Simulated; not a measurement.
# C_B (+1) in a 54-atom cell of BP (F-43m), part 2 of 2

How does the lattice of BP (F-43m) respond to C_B at charge +1, and which states lie at the filling edge? The model is a cell of 54 host atoms with 1 B taken out and 1 C put in.

Plane-wave PAW DFT, r2SCAN; relaxation and single points of a defect supercell at fixed charge in a uniform background.

So far: The structure; Relaxation, r2SCAN.

## (3) Single point

Level of this step: plane-wave PAW DFT, r2SCAN; single point of a charged defect supercell on the structure relaxed with r2SCAN; PAW set soft_1.

This run also reports how far each state near the gap is spread.

Input file qp1.point/input.yaml:

```yaml
crystal:
  checkpoint: "../qp1.relax.run"
  host: checkpoint
total_charge: 1
basis:
  ecutwfc: 500
  xc_grid: 2
hamiltonian:
  xc: r2scan
  pseudopotentials: { kind: paw, paw: { folder: soft_1 } }
kpoints:
  mp_grid: { grid: [2, 2, 2], shift: [0.5, 0.5, 0.5] }
scf:
  occupations: { method: fixed }
  max_iter: 60
output:
  forces: true
  eigenvalues: true
  charged_corrections:
    epsilon: 9.31
    static_epsilon: 9.42
    defect_position: [0.666667, 0.333333, 0.666667]
  eigenstates: { localisation: true }
  populations: true
  band_densities: [{ bands: [v1, v1] }, { bands: [c1, c1] }]
  write_density: true
  write_potential: true
  volumetric_format: npy
checkpoint:
  read: "../qp1.relax.run"
  write: "../qp1.point.run"
  compress: false
  write_wavefunctions: false
  write_every: 100000
```

Run with:

```console
$ dft run input.yaml --threads 4 --pin off --max-ram 7536MiB --backend cpu --events-out ev --progress --plain --runs-dir out
```

Numbers of over 12 decimals in the logs are rounded to 6 here.

The program printed:

```text
[...]
Warning: at least one further symmetry operation maps every atom of the structure, as the run holds it, onto an atom to within 2.71e-5 (fractional), and is not used: no operation is sought that the atoms, as the run holds them, miss by more than 2.00e-5, [...]
crystal.checkpoint: the structure is that of <dir>, a `relax` run, at its step 5: its result, under r2scan at a charge of 1 e; 54 atoms read, 0 with a starting moment; crystal.structure_sha256 for this input is
[...]
Crystal: 54 atoms, lattice volume = 630.129 Å³
Basis set: ecut = 500 eV, 16049 PW (Γ), exchange–correlation on 144×144×144 points (8 copies of the dense FFT grid, shifted against one another)
Bands: 162, of which v1, the nominal top of the filled ones, is band 108 counted from 1 (107 counted from 0)
Symmetry: 1 space group operations
[...]
k-points: 4 of 8 (time reversal used)
[...]
SCF iter   1: F=—  HF=-24853.478019 eV  |F-HF|=—  |Δ(HF+E_count)|=         —  Δρ=1.16e-6  dr2=7.01e-9  dr2_τ=3.28e-10  ethr=1.03e-11  ⟨swp⟩=3.0  Hψ=1529  notcnv=0
[...]
SCF iter   2: F=-24853.478019 eV  HF=-24853.478019 eV  |F-HF|=1.36e-9  |Δ(HF+E_count)|=   2.25e-9  Δρ=7.30e-7  dr2=2.78e-9  dr2_τ=4.70e-11  ethr=3.25e-12  ⟨swp⟩=8.0  Hψ=3021  notcnv=0
SCF 1 converged in 2 iterations: F = -24853.478019 eV  dr2 = 2.78e-9
[...]
SCF converged after 2 iterations
Free energy (F): -24853.478019 eV
[...]
Internal energy: -24853.478019 eV  (E = F + TS)
E sigma→0 (E₀):  -24853.478019 eV
Fermi energy:    8.972862 eV
[...]
--- Forces (eV/Å), atoms counted from 1 ---
  atom   1  B      0.00032578     0.00106869     0.00081004
  atom   2  P     -0.00010228    -0.00041156    -0.00022882
  [... 6 atoms left out ...]
  atom   9  B     -0.00037148    -0.00049533     0.00108576
  [... 1 atom left out ...]
  atom  11  B      0.00236263     0.00104101     0.00201522
  [... 10 atoms left out ...]
  atom  22  P     -0.00238810    -0.00229419    -0.00180744
  [... 1 atom left out ...]
  atom  24  P     -0.00465247    -0.00487345     0.00082474
  [... 3 atoms left out ...]
  atom  28  P     -0.00389445     0.00224681    -0.00434746
  [... 11 atoms left out ...]
  atom  40  P      0.00275657    -0.00564880    -0.00502399
  [... 4 atoms left out ...]
  atom  45  B      0.00035056     0.00025614     0.00133068
  [... 1 atom left out ...]
  atom  47  C      0.00439614     0.00509990     0.00663151
  [... 3 atoms left out ...]
  atom  51  B     -0.00008727    -0.00080696     0.00067763
  [... 1 atom left out ...]
  atom  53  B      0.00102262     0.00124270     0.00115984
  [... 1 atom left out ...]
  max |Σ_I F_I| component: 3.68e-3 eV/Å
--- Charged-cell corrections in eV (Makov–Payne, q = +1.000 e, ε = 9.310 of the electrons, 9.420 with the ions) ---
[...]
E_corr1          = +0.260537  (monopole, q²α_M/2εL)
  F Makov-Payne    = n/a  (the rows are of the electrons' constant alone; dft place-levels tells what screens the charge)
[...]
--- Band table (eV) ---
[...]
[... further k-points left out ...]
--- Löwdin populations: 54 sites ---
  site symbol       q [e]
     0      B      3.6267
     1      P      4.2941
  [... 6 atoms left out ...]
     8      B      3.6237
  [... 1 atom left out ...]
    10      B      3.6235
  [... 10 atoms left out ...]
    21      P      4.1946
  [... 1 atom left out ...]
    23      P      4.1943
  [... 3 atoms left out ...]
    27      P      4.1943
  [... 11 atoms left out ...]
    39      P      4.1943
  [... 4 atoms left out ...]
    44      B      3.6235
  [... 1 atom left out ...]
    46      C      4.5956
  [... 3 atoms left out ...]
    50      B      3.6238
  [... 1 atom left out ...]
    52      B      3.6235
  [... 1 atom left out ...]
  spilling = 0.008207 (of n_electrons = 216.000000)
--- Band densities, each state counted as filled ---
  window                                       electrons  max residual (eV)  cut levels
  bands: [v1, v1]                               2.000000             1.2e-9           1
  bands: [c1, c1]                               2.000000             4.6e-5           0
```

Run time: 22 s. Hardware: 4 threads of Intel Xeon Platinum 8259CL at 2.50GHz (Skylake/Cascade Lake), shared host; peak memory 2.6 GiB; 82 s of CPU time.

States next to the filling edge at the first k-point, on the run's own zero (eigenstates.tsv). The participation number counts the atoms that a state is spread over, of 54; bands count from 0.

```
spin  band  energy (eV)  occupation  participation  largest share on  share
both   102        7.708        2.00           46.5                B5   0.03
both   103        8.030        2.00           51.3               B33   0.03
both   104        8.030        2.00           51.3               B19   0.03
both   105        8.206        2.00           50.7               B21   0.03
both   106        8.973        2.00           51.5               B15   0.03
both   107        8.973        2.00           51.5                B1   0.03
both   108       10.588        0.00           25.6               C47   0.10
both   109       11.016        0.00           51.3               P40   0.03
both   110       11.016        0.00           51.3               P24   0.03
both   111       11.174        0.00           45.9               C47   0.05
both   112       11.384        0.00           47.5               P40   0.04
```

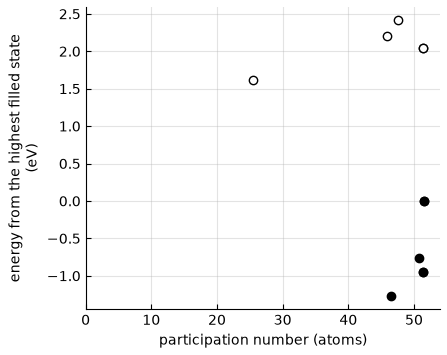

States next to the filling edge at the first k-point: energy against spread. Filled marks are occupied, open marks empty.

Under r2SCAN at the first k-point of a 2×2×2 shifted mesh, the highest filled state is spread over 51 of 54 atoms, and the lowest empty one, 1.62 eV above it, is spread over 26 of 54 atoms.

Valence electrons by atom (Löwdin), nearest atoms first, with the excess over far atoms of the same element, which can also hold differences between inequivalent host sites (the log counts sites from 0):

| atom | distance from the centre (Å) | electrons | excess |
| --- | --- | --- | --- |
| C47 | 0.01 | 4.596 | - |
| P28 | 1.94 | 4.194 | -0.095 |
| P40 | 1.94 | 4.194 | -0.095 |
| P22 | 1.94 | 4.195 | -0.094 |
| P24 | 1.94 | 4.194 | -0.095 |
| B51 | 3.19 | 3.624 | -0.003 |
| B9 | 3.19 | 3.624 | -0.003 |
| B11 | 3.20 | 3.623 | -0.003 |

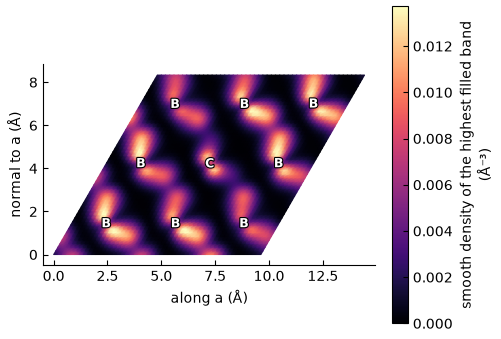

Smooth density of the highest filled band in the ac plane at fractional y = 0.333, through the centre, with atoms of B and C within 0.45 Å of it.

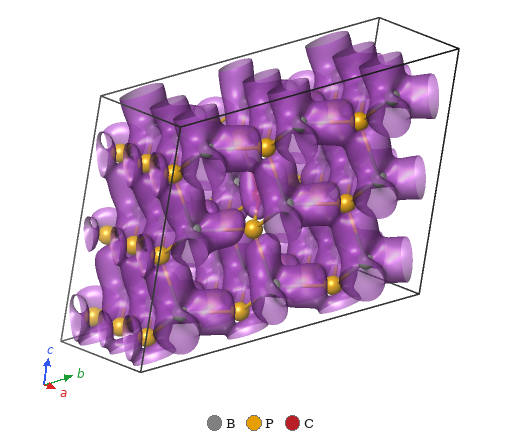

Surface of smooth density of the highest filled band = 0.0047 Å⁻³, which holds about 70 % of the integral of its size.

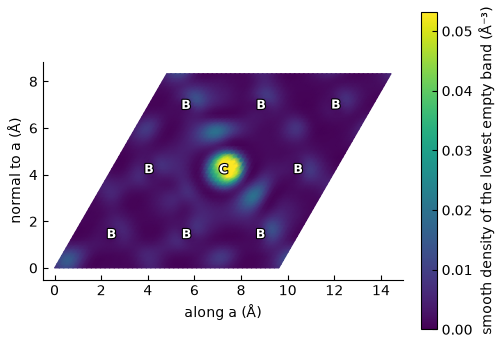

Smooth density of the lowest empty band in the ac plane at fractional y = 0.333, through the centre, with atoms of B and C within 0.45 Å of it.

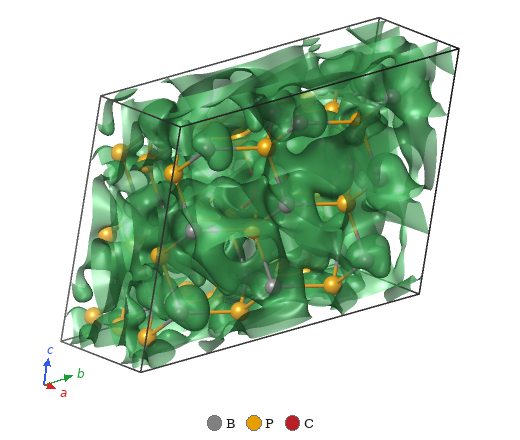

Surface of smooth density of the lowest empty band = 0.0027 Å⁻³, which holds about 70 % of the integral of its size.

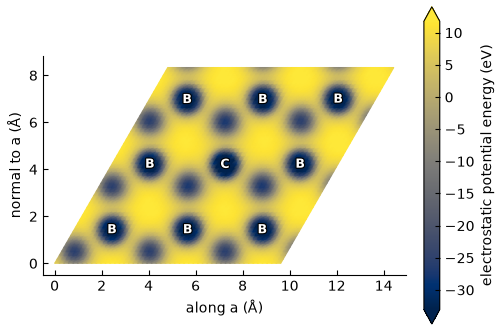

Electrostatic potential energy in the ac plane at fractional y = 0.333, through the centre, with atoms of B and C within 0.45 Å of it. With pseudopotentials it is smooth inside the atoms' cores, unlike the true potential.

From the caveats of place-levels on the r2SCAN run of this state at a 2×2×2 shifted mesh, each cut to its opening words:

- charge +1: it parts from the run at its places by a charge that spreads by about 2.2 Å along one vector (1.4 Å or more is wide), by its potential at epsilon 9.31, taken [...]
- charge +1: its alignment with the host at atomic sites is doubtful: the mean over the far sites moves by -0.1332 eV from their farther parts to their nearer, more than [...]

## (4) Outcome

```json
{"charge": "+1", "total moment": "none, the run has no spin polarisation", "energy gained in the first finished relaxation of this state as set up": "1.42 eV, from the randomly displaced start", "largest displacement from the ideal sites": "0.03 Å", "neighbours of C47": "P 1.94, P 1.94, P 1.94, P 1.94, B 3.20, B 3.20, B 3.20, B 3.20, B 3.20, B 3.20, B 3.20, B 3.20, B 3.20, B 3.20 Å", "move of C47 off its site": "0.00 Å", "highest filled state at the first k-point": "spread over 51 of 54 atoms", "lowest empty state at the first k-point": "1.62 eV above it, spread over 26 of 54 atoms"}
```

At charge +1 the cell relaxes by 1.42 eV from its start (a figure that depends in part on that start) in its first finished relaxation; after the last one (r2SCAN) atoms stand up to 0.03 Å from the ideal sites; at the first k-point the highest filled state is spread over 51 of 54 atoms and the lowest empty one lies 1.62 eV above it. place-levels (r2SCAN) holds charge +1 at 0 μB, and puts (+1/0) at 1.25 eV above the valence top, with a gap of 1.41 eV. The energy fell by 1.421 eV from the randomly displaced start; against the sites as typed, P28 ends farthest off, by 0.03 Å, once the mean shift is taken out. Against a neutral run at the same places, place-levels reads the difference in charge as wide (2.22 Å where it is widest against the cell, wide from 1.36 Å); the carrier so read can be that of either run. Keep in mind: r2SCAN makes the gap too small and tends to spread out bound carriers.

[Logs are printed without paths, hosts, clocks, repeated set-up lines and the standing remarks that a program may print on its own settings, such as how far it seeks lower states.]

[Hosts, paths, dates, database ids (printed as entryN), source tags and the programs' standing remarks are cut or masked in the printed files.]

[A defect's name tells the site on which it was built; relaxed atoms can leave that site.]

[For some hosts the program warned that the k-mesh of the response run may be too coarse for force constants and the static dielectric constant; such warnings are not shown here.]
